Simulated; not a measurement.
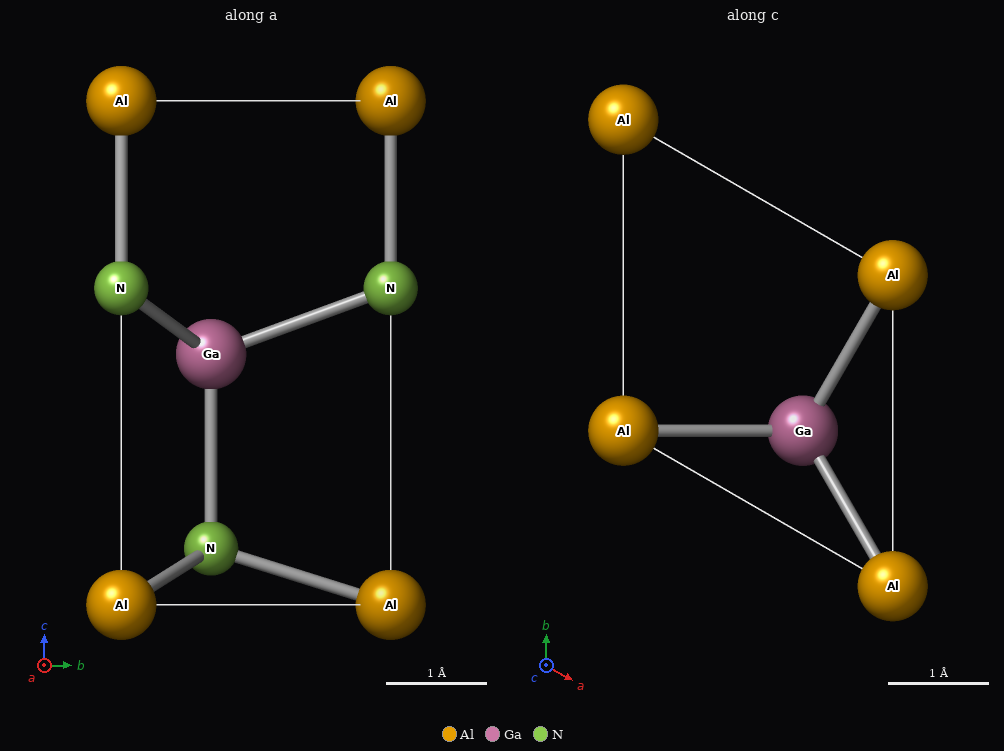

The crystal in a ball-and-stick representation, seen along the a axis and along the c axis. The wireframe shows the conventional unit cell.

AlGaN$_{2}$, space group P3m1 (No. 156), a = 3.13 Å, b = 3.13 Å, c = 5.07 Å, α = 90.00°, β = 90.00°, γ = 120.00°.

Theory: DFT PBE, scalar-relativistic, plane waves, PAW. Numerical settings: a cutoff energy of 420 eV, the zone sampled with 12×12×6 points, no spin polarisation.

### How large a gap does the method give, if there is one?

A semiconductor at this level, with a gap of 2.98 eV on the k-mesh (the true edges may lie between mesh points, so the gap can be somewhat smaller).

The model was built from a structure listed in the Materials Project. It was relaxed with DFT PBE, scalar-relativistic, plane waves, PAW under a constraint or pressure on the cell, so some stress remains.

At this level of theory the cell isn't at rest (compressed, at 8 GPa), so its distances can differ from those at equilibrium, the more so the softer the solid.

Cost: the PBE cell relaxation behind this (4 atoms in its input) took 66 s of wall time on one thread of Intel Xeon Platinum 8259CL (Skylake/Cascade Lake), with a peak memory of 0.43 GiB. The host was shared, and the program was a development build.
